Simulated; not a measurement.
**CaSn (Cmcm): Migdal–Eliashberg transition temperature**

Wanted: λ, ω_log and Tc of CaSn (Cmcm). The cell shown first is a relaxed one, from steps not shown here.

Method: DFT PBEsol, scalar-relativistic, plane waves, PAW; PAW set soft_1.

## Step 1: The cell after earlier relaxation steps

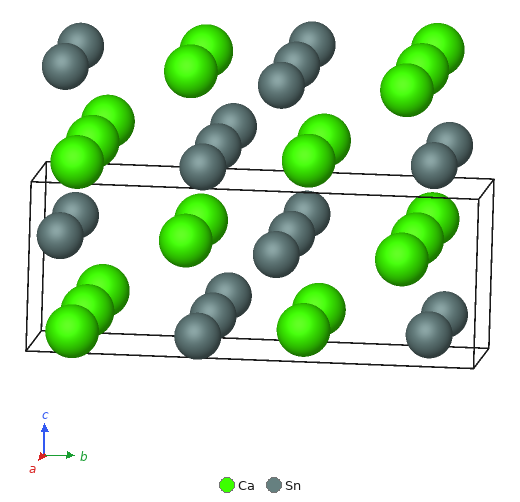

Start, viewed slightly off an axis; calcium green, tin teal. 2×1×2 cells are drawn. This picture shows the conventional cell, with its axes. Some periodic images of atoms are drawn too.

## Step 2: Coupling and resistivity: q 2×2×2, k 6×6×6, scattering 12×12×12

The run that gives the couplings also evaluates McMillan's and Allen and Dynes's formulas and, where asked, the Eliashberg equations, over a range of μ*.

The input, input.yaml:

```yaml
crystal:
  lattice:
    - [2.3634836024, -5.721106593, 0.0]
    - [2.3634836024, 5.721106593, 0.0]
    - [0.0, 0.0, 4.3397753941]
  atoms:
    - { symbol: Ca, position: [0.1344440739, 0.8655559261, 0.25] }
    - { symbol: Ca, position: [0.8655559261, 0.1344440739, 0.75] }
    - { symbol: Sn, position: [0.4150819752, 0.5849180248, 0.25] }
    - { symbol: Sn, position: [0.5849180248, 0.4150819752, 0.75] }
kpoints:
  mp_grid: { grid: [6, 6, 6] }
hamiltonian:
  xc: pbesol
  pseudopotentials: { kind: paw, paw: { folder: soft_1 }, xc_functional: pbe }
scf:
  occupations: { method: methfessel_paxton, width: 0.2 }
output:
  eigenvalues: true
phonons:
  method: dfpt
  qmesh: [2, 2, 2]
  temperatures: { t_max: 1000, t_step: 50 }
  qpath:
    path:
      - [[0.0, 0.0, 0.0], [-0.5, 0.5, 0.0]]
      - [[0.0, 0.0, 0.0], [0.0, 0.0, 0.5]]
    npoints: 6
  electrical_resistivity:
    mesh: [12, 12, 12]
    temperatures: [20.0, 50.0, 80.0, 100.0, 150.0, 200.0, 273.0, 300.0, 400.0, 500.0, 600.0, 800.0]
  superconductivity: { mesh: [12, 12, 12] }
```

The run is started by

```sh
$ dft run input.yaml --threads 16 --pin off --max-ram 92160MiB --backend cuda --events-out ev --progress --plain --runs-dir out --max-vram 78GiB
```

Numbers of over 12 decimals in the logs are rounded to 6 here.

Log:

```text
Warning: phonons: the dynamical matrix that this run interpolates holds no multipole term above the dipole-dipole one, and a site of this crystal is no centre of inversion, so its interpolated transverse optical and acoustic branches and sound speeds can stay off near Gamma, and the density of states and the thermodynamics with them. What a run solves at a wave vector of phonons.qpoints, Gamma apart, where the deck admits one, is free of this, and under fd what a larger phonons.supercell samples
Engine: dft, aarch64-unknown-linux-gnu
Pseudopotentials: kind: paw
Pseudopotential: Ca, paw, valence charge 10, recommended cutoff 420 eV (normal), soft_1/Ca.paw
Pseudopotential: Sn, paw, valence charge 14, recommended cutoff 420 eV (normal), soft_1/Sn.paw
Functional definition: PBEsol
  exchange = pbesol_x
  correlation = pbesol_c
[...]
Crystal: 4 atoms, lattice volume = 117.363 Å³
Basis set: ecut = 420 eV, 2283 PW (Γ), exchange–correlation on 90×90×60 points (8 copies of the dense FFT grid, shifted against one another)
Bands: 29, of which v1, the nominal top of the filled ones, is band 24 counted from 1 (23 counted from 0)
Symmetry: 8 space group operations
k-points: 52 of 216
Non-local potential: Ca, projectors of the file, l = 0: 3, l = 1: 2, l = 2: 2
Non-local potential: Sn, projectors of the file, l = 0: 2, l = 1: 2, l = 2: 2, l = 3: 1
PAW form: soft (Blöchl's): semilocal exchange-correlation on the pseudo side does not see the compensation charge
PAW frozen core: Ca, regenerated for the run's functional, and the local potential with it (the file was generated under x = pbe(κ = 0.804, μ = 0.219515), c = pbe(β = 0.066725))
PAW frozen core: Sn, regenerated for the run's functional, and the local potential with it (the file was generated under x = pbe(κ = 0.804, μ = 0.219515), c = pbe(β = 0.066725))
PAW one-centre angular grid: Ca, 110 points (default); XC on 64 Gauss nodes
PAW one-centre angular grid: Sn, 590 points (default); XC on 64 Gauss nodes
Initial density: superposition of atomic densities (chi_scale 0.1, normalization cell, long waves kept (reshape's long-wave potential 0.01 eV rms))
Initial wavefunctions: pseudopotential atomic-orbital guess
[...]
Functional: x = pbesol(κ = 0.804, μ = 0.123457), c = pbesol(β = 0.046)
SCF iter   1: F=—  HF=-15491.640610 eV  |F-HF|=—  |Δ(HF+E_count)|=         —  Δρ=4.37e-2  dr2=4.91e0  ethr=3.10e-3  ⟨swp⟩=10.6  Hψ=8631  notcnv=0
preconditioner: auto → Kerker (q_TF=auto, 2.351 Å⁻¹)  [metal: Δε(μ)=0.081 eV  Ē_g=14.218 eV  σ=0.200 eV  W_gap=0.33  n_scr=26 (ndim 8)  ℏωp=19.4 eV  f_vac=0.000  D(μ)=3.09/eV (n_scr^D=24)]
SCF iter   2: F=—  HF=-15490.320719 eV  |F-HF|=—  |Δ(HF+E_count)|=    1.32e0  S|Δr|=    0.00e0  Δρ=2.10e-2  dr2=1.21e0  ethr=3.10e-3  ⟨swp⟩=3.8  Hψ=3338  notcnv=0
[...]
SCF iter  13: F=-15489.941324 eV  HF=-15489.941324 eV  |F-HF|=1.82e-12  |Δ(HF+E_count)|=  1.82e-12  S|Δr|=    0.00e0  Δρ=2.80e-8  dr2=8.99e-13  ethr=1.00e-12  ⟨swp⟩=9.9  Hψ=10766  notcnv=0
SCF 1 converged in 13 iterations: F = -15489.941324 eV  dr2 = 8.99e-13
  greatest PAW one-centre occupation: 0.995 electrons in one spin orbital (limit 2), on the Ca atom at site 1 (counted from 0), in its partial waves of l = 0
[...]
iter 1 solved again at ethr=5.49e-8 eV; its pass at ethr=3.10e-3 eV (dr2=2.64e-5 eV) is discarded
SCF iter   1: F=—  HF=-15489.941208 eV  |F-HF|=—  |Δ(HF+E_count)|=         —  Δρ=2.03e-7  dr2=4.76e-11  ethr=5.49e-8  ⟨swp⟩=4.4  Hψ=13620  notcnv=0
eigensolver tolerance schedule: the retry pair's looser diagonalisation over-reported the residual by 553341.99 of it (diagonalisation noise at an unbounded share of the residual, at the tolerance the schedule requests for it); recorded, not acted on — ethr = c·dr2/N_el stays at c = 1.0e-1
preconditioner: auto → Kerker (q_TF=auto, 2.351 Å⁻¹)  [metal: Δε(μ)=0.025 eV  Ē_g=18.575 eV  σ=0.200 eV  W_gap=0.11  n_scr=26 (ndim 8)  ℏωp=22.7 eV  f_vac=0.000  D(μ)=2.15/eV (n_scr^D=12)]
SCF iter   2: F=—  HF=-15489.941324 eV  |F-HF|=—  |Δ(HF+E_count)|=   1.16e-4  S|Δr|=    0.00e0  Δρ=1.01e-7  dr2=9.33e-12  ethr=1.00e-12  ⟨swp⟩=5.0  Hψ=8370  notcnv=0
[...]
SCF 2 converged in 3 iterations: F = -15489.941324 eV  dr2 = 4.09e-12
[...]
SCF 3 converged in 13 iterations: F = -15489.941324 eV  dr2 = 9.01e-13
[...]
SCF converged after 13 iterations
[...]
Hall coefficient in a weak field at 50 K (a third of the trace): -2.189e-10 m³/C (as a tensor it moves by 21.2 % between the two finest meshes); by each state's relaxation time: -2.199e-10 m³/C; by a constant relaxation time: -5.044e-11 m³/C
  mean free path at 80 K (of a tensor a third of its trace): 37.4 nm by what each carries, 30.1 by the Fermi surface alone
  Hall coefficient in a weak field at 80 K (a third of the trace): -1.852e-10 m³/C (as a tensor it moves by 23.5 % between the two finest meshes); by each state's relaxation time: -1.924e-10 m³/C; by a constant relaxation time: -4.834e-11 m³/C
  mean free path at 100 K (of a tensor a third of its trace): 26.3 nm by what each carries, 21.5 by the Fermi surface alone
  Hall coefficient in a weak field at 100 K (a third of the trace): -1.733e-10 m³/C (as a tensor it moves by 24.0 % between the two finest meshes); by each state's relaxation time: -1.806e-10 m³/C; by a constant relaxation time: -4.713e-11 m³/C
  mean free path at 150 K (of a tensor a third of its trace): 15.4 nm by what each carries, 12.8 by the Fermi surface alone
  Hall coefficient in a weak field at 150 K (a third of the trace): -1.634e-10 m³/C (as a tensor it moves by 23.8 % between the two finest meshes); by each state's relaxation time: -1.697e-10 m³/C; by a constant relaxation time: -4.462e-11 m³/C
  mean free path at 200 K (of a tensor a third of its trace): 11.2 nm by what each carries, 9.29 by the Fermi surface alone
  Hall coefficient in a weak field at 200 K (a third of the trace): -1.650e-10 m³/C (as a tensor it moves by 22.6 % between the two finest meshes); by each state's relaxation time: -1.700e-10 m³/C; by a constant relaxation time: -4.224e-11 m³/C
  mean free path at 273 K (of a tensor a third of its trace): 8.28 nm by what each carries, 6.76 by the Fermi surface alone
  Hall coefficient in a weak field at 273 K (a third of the trace): -1.750e-10 m³/C (as a tensor it moves by 20.7 % between the two finest meshes); by each state's relaxation time: -1.778e-10 m³/C; by a constant relaxation time: -3.834e-11 m³/C
  mean free path at 300 K (of a tensor a third of its trace): 7.60 nm by what each carries, 6.16 by the Fermi surface alone
  Hall coefficient in a weak field at 300 K (a third of the trace): -1.800e-10 m³/C (as a tensor it moves by 20.0 % between the two finest meshes); by each state's relaxation time: -1.819e-10 m³/C; by a constant relaxation time: -3.675e-11 m³/C
  mean free path at 400 K (of a tensor a third of its trace): 5.92 nm by what each carries, 4.70 by the Fermi surface alone
  Hall coefficient in a weak field at 400 K (a third of the trace): -2.011e-10 m³/C (as a tensor it moves by 18.4 % between the two finest meshes); by each state's relaxation time: -1.990e-10 m³/C; by a constant relaxation time: -3.043e-11 m³/C
  mean free path at 500 K (of a tensor a third of its trace): 4.93 nm by what each carries, 3.83 by the Fermi surface alone
  Hall coefficient in a weak field at 500 K (a third of the trace): -2.240e-10 m³/C (as a tensor it moves by 17.5 % between the two finest meshes); by each state's relaxation time: -2.175e-10 m³/C; by a constant relaxation time: -2.383e-11 m³/C
  mean free path at 600 K (of a tensor a third of its trace): 4.26 nm by what each carries, 3.26 by the Fermi surface alone
  Hall coefficient in a weak field at 600 K (a third of the trace): -2.469e-10 m³/C (as a tensor it moves by 17.4 % between the two finest meshes); by each state's relaxation time: -2.357e-10 m³/C; by a constant relaxation time: -1.736e-11 m³/C
  mean free path at 800 K (of a tensor a third of its trace): 3.40 nm by what each carries, 2.53 by the Fermi surface alone
  Hall coefficient in a weak field at 800 K (a third of the trace): -2.893e-10 m³/C (as a tensor it moves by 17.2 % between the two finest meshes); by each state's relaxation time: -2.686e-10 m³/C; by a constant relaxation time: -5.766e-12 m³/C
  the resistivity times a path that all electrons share, by the Fermi surface of the deck's mesh alone (a third of the trace): 2.760e-15 Ω·m²
  not converged in the mesh (λ; λ_tr; the resistivity at 20 K by 8.25 %; the resistivity at 50 K by 9.80 %; the resistivity at 80 K by 9.84 %; the resistivity at 100 K by 9.40 %; the resistivity at 150 K by 7.97 %; the resistivity at 200 K by 6.59 %; the resistivity at 273 K by 8.87 %; the resistivity at 300 K by 9.80 %; the resistivity at 400 K by 12.69 %; the resistivity at 500 K by 14.61 %; the resistivity at 600  [...]
  vibrations of 8 cells: unjudged by the run; compare a larger repeat
  the changes of the potential over all sites missed a rigid shift's by 0.00 % (the site terms' by 0.01 %)
  at the force constants' own smearing the fine mesh and the k-points of their solves give squared frequencies that differ by 13.5 % of the larger at the most, at (-0.5, -0.5, 0)
--- Superconductivity: potentials and phonons of a 2×2×2 supercell ---
           mesh         λ    ħω_log (meV)  μ* declared at (meV)
       12×12×12    0.3732          11.098               13.908
          6×6×6    0.3253          10.935               13.618
          3×3×3    0.3971          10.922               13.306
  λ by the species' shares of the modes' patterns: Ca 0.1370, Sn 0.2363
  with the Fermi level up to 22.9 meV (the hardest mode) off, states and modes as they are: density of states 1.0067 to 1.1931 /eV of one spin and cell, λ 0.3315 to 0.3999
  transition temperature on the deck's mesh (K), isotropic and anisotropic, restricted to the Fermi surface (FSR) and over the full bandwidth (FBW), and the last with the density of states resolved in a narrower window:
        μ*   McMillan   Allen–Dynes      iso. FSR      iso. FBW    aniso. FSR    aniso. FBW  narrow window
      0.08      0.593         0.602         0.531         0.531         0.579         0.579          0.578
      0.10      0.355         0.360         0.308         0.308         0.346         0.346          0.346
      0.12      0.190         0.193         0.161         0.160         0.189         0.189          0.189
      0.13      0.132         0.134         0.111         0.110         0.134         0.134          0.134
      0.14      0.088         0.089    none_found    none_found    none_found    none_found     none_found
      0.16      0.032         0.033    none_found    none_found    none_found    none_found     none_found
      0.20      0.001         0.001    none_found    none_found    none_found    none_found     none_found
  none_found: no transition down to 0.1 K
  isotope coefficients −∂ln Tc/∂ln M under μ* = 0.13, the force constants as they are, of the isotropic transitions restricted to the Fermi surface and over the full bandwidth: Ca -0.055 and -0.054, Sn 0.224 and 0.225
  gaps at the Fermi level over the full bandwidth under μ* = 0.1, 0.086 K: 0.030 to 0.071 meV
  gaps at the Fermi level over the full bandwidth under μ* = 0.13, 0.033 K: 0.010 to 0.028 meV
  not converged in the mesh (λ, the transition temperature): between neighbouring meshes, the two finest first, λ moves by 12.84 % and 22.08 % and the anisotropic transition temperature over the full bandwidth at μ* = 0.13 by (not known) and (not known); converged means that the two finest part by at most 2.00 % and 5.00 %
  vibrations of 8 cells: unjudged by the run; compare a larger repeat
  the changes of the potential over all sites missed a rigid shift's by 0.00 % (the site terms' by 0.01 %)
  at the force constants' own smearing the fine mesh and the k-points of their solves give squared frequencies that differ by 13.5 % of the larger at the most, at (-0.5, -0.5, 0)
```

Wall time 43 s (1 × NVIDIA GB200 with 16 threads of Arm Neoverse V2, shared host); peak memory 3.1 GiB; 6.6 min of CPU time.

Numbers from this step:

| Property | Result |
| --- | --- |
| volume per atom | 29.34 Å³/atom |
| metallic on mesh | yes |
| gap on the k-mesh | 0 eV |
| zero-point energy | 0.09140 eV/cell |
| share of imaginary modes in the plain interpolation between solved wavevectors | 0 |
| highest frequency, solved or plainly interpolated | 183.8 cm⁻¹ |
| Debye temperature (second moment) | 243 K |
| resistivity at 300 K | 45.14 μΩ cm, mean of the axes |
| coupling constant λ | 0.3732 |
| density of states at the Fermi level | 1.119 states/eV a spin and cell |
| log mean phonon energy ħω_log | 11.1 meV |
| transport coupling constant λ_tr | 0.3654, 0.3654, 0.3595 (xx, yy, zz) |
| Drude plasma energy | 3.137, 2.522, 3.514 eV (xx, yy, zz) |
| resistivity times mean free path | 27.47, 36.69, 18.63 × 10⁻¹⁶ Ω m² (xx, yy, zz) |
| second-moment phonon energy ħω₂ | 13.91 meV |

An empty cell: under 1 mK by a formula, or no transition down to the floor of the Eliashberg search. Transition temperatures:

```csv
μ*,McMillan Tc (K),Allen–Dynes Tc (K),isotropic Fermi-surface Tc (K),isotropic full bandwidth Tc (K),anisotropic Fermi-surface Tc (K),anisotropic full bandwidth Tc (K),anisotropic narrow window Tc (K)
0.08,0.593,0.602,0.531,0.531,0.579,0.579,0.578
0.1,0.355,0.36,0.308,0.308,0.346,0.346,0.346
0.12,0.19,0.193,0.161,0.16,0.189,0.189,0.189
0.13,0.132,0.134,0.111,0.11,0.134,0.134,0.134
0.14,0.0876,0.0886,-,-,-,-,-
0.16,0.0324,0.0328,-,-,-,-,-
0.2,0.0014,0.00141,-,-,-,-,-
```

## Step 3: Electron–phonon run: q 3×3×3, k 9×9×9, scattering 12×12×12

The next rung changes the q mesh, which sets the reach of the force constants and couplings; the k mesh of the density and its response.

Changes to input.yaml since step 2:

```diff
@@ -11,3 +11,3 @@
 kpoints:
-  mp_grid: { grid: [6, 6, 6] }
+  mp_grid: { grid: [9, 9, 9] }
 hamiltonian:
@@ -21,3 +21,3 @@
   method: dfpt
-  qmesh: [2, 2, 2]
+  qmesh: [3, 3, 3]
   temperatures: { t_max: 1000, t_step: 50 }
```

Log:

```text
[...]
Crystal: 4 atoms, lattice volume = 117.363 Å³
Basis set: ecut = 420 eV, 2283 PW (Γ), exchange–correlation on 90×90×60 points (8 copies of the dense FFT grid, shifted against one another)
Bands: 29, of which v1, the nominal top of the filled ones, is band 24 counted from 1 (23 counted from 0)
Symmetry: 8 space group operations
k-points: 125 of 729
[...]
SCF iter   1: F=—  HF=-15491.651592 eV  |F-HF|=—  |Δ(HF+E_count)|=         —  Δρ=4.37e-2  dr2=4.92e0  ethr=3.10e-3  ⟨swp⟩=10.3  Hψ=20498  notcnv=0
[...]
SCF iter   2: F=—  HF=-15490.328910 eV  |F-HF|=—  |Δ(HF+E_count)|=    1.32e0  S|Δr|=    0.00e0  Δρ=2.10e-2  dr2=1.21e0  ethr=3.10e-3  ⟨swp⟩=3.9  Hψ=8017  notcnv=0
[...]
SCF iter  13: F=-15489.946797 eV  HF=-15489.946797 eV  |F-HF|=7.28e-12  |Δ(HF+E_count)|=  3.64e-12  S|Δr|=    0.00e0  Δρ=2.93e-8  dr2=9.83e-13  ethr=1.00e-12  ⟨swp⟩=9.8  Hψ=24647  notcnv=0
the search or the solves at the SCF's close seem to have found levels that the self-consistency loop had missed (the run counts 1). By its estimate they hold under 1e-12 electrons; where the run keeps them, the occupations were computed again with them
SCF 1 converged in 13 iterations: F = -15489.946797 eV  dr2 = 9.83e-13
[...]
SCF iter   1: F=—  HF=-15489.946695 eV  |F-HF|=—  |Δ(HF+E_count)|=         —  Δρ=2.41e-7  dr2=7.25e-11  ethr=6.49e-8  ⟨swp⟩=4.5  Hψ=32240  notcnv=0
[...]
SCF 2 converged in 3 iterations: F = -15489.946797 eV  dr2 = 5.20e-12
[...]
SCF 3 converged in 13 iterations: F = -15489.946797 eV  dr2 = 9.83e-13
[...]
SCF converged after 13 iterations
[...]
vibrations of 27 cells: unjudged by the run; compare a larger repeat
[...]
--- Superconductivity: potentials and phonons of a 3×3×3 supercell ---
           mesh         λ    ħω_log (meV)  μ* declared at (meV)
       12×12×12    0.3660          11.306               14.004
          6×6×6    0.3201          11.133               13.727
          3×3×3    0.3858          11.084               13.420
  λ by the species' shares of the modes' patterns: Ca 0.1363, Sn 0.2297
[...]
0.08      0.544         0.552         0.488         0.488         0.528         0.528          0.528
      0.10      0.319         0.323         0.277         0.277         0.308         0.308          0.308
      0.12      0.166         0.168         0.141         0.140         0.163         0.162          0.163
      0.13      0.113         0.114    none_found    none_found         0.113         0.113          0.113
      0.14      0.073         0.074    none_found    none_found    none_found    none_found     none_found
      0.16      0.025         0.026    none_found    none_found    none_found    none_found     none_found
      0.20      0.001         0.001    none_found    none_found    none_found    none_found     none_found
  none_found: no transition down to 0.1 K
[...]
vibrations of 27 cells: unjudged by the run; compare a larger repeat
[...]
```

Wall time 95 s (1 × NVIDIA GB200 with 16 threads); peak memory 6.5 GiB.

This step gave:

| Property | Result |
| --- | --- |
| zero-point energy | 0.09133 eV/cell |
| highest frequency, solved or plainly interpolated | 184.3 cm⁻¹ |
| resistivity at 300 K | 44.79 μΩ cm, mean of the axes |
| coupling constant λ | 0.366 |
| log mean phonon energy ħω_log | 11.31 meV |
| transport coupling constant λ_tr | 0.359, 0.3629, 0.3583 (xx, yy, zz) |
| Drude plasma energy | 3.137, 2.523, 3.519 eV (xx, yy, zz) |
| resistivity times mean free path | 27.47, 36.68, 18.61 × 10⁻¹⁶ Ω m² (xx, yy, zz) |
| second-moment phonon energy ħω₂ | 14.00 meV |

An empty cell: under 1 mK by a formula, or no transition down to the floor of the Eliashberg search. Transition temperatures:

```csv
μ*,McMillan Tc (K),Allen–Dynes Tc (K),isotropic Fermi-surface Tc (K),isotropic full bandwidth Tc (K),anisotropic Fermi-surface Tc (K),anisotropic full bandwidth Tc (K),anisotropic narrow window Tc (K)
0.08,0.544,0.552,0.488,0.488,0.528,0.528,0.528
0.1,0.319,0.323,0.277,0.277,0.308,0.308,0.308
0.12,0.166,0.168,0.141,0.14,0.163,0.162,0.163
0.13,0.113,0.114,-,-,0.113,0.113,0.113
0.14,0.0729,0.0738,-,-,-,-,-
0.16,0.0253,0.0256,-,-,-,-,-
0.2,-,-,-,-,-,-,-
```

For the coupling constant λ, step 2 gave 0.373; this run, with k-mesh 9×9×9 and q mesh 3×3×3, gives 0.366.

[end of part 1 of 2]

[Logs are printed without paths, hosts, clocks, repeated set-up lines and the standing remarks that a program may print on its own settings, such as how far it seeks lower states.]

[Hosts, paths, dates, database ids (printed as entryN), source tags and the programs' standing remarks are cut or masked in the printed files.]
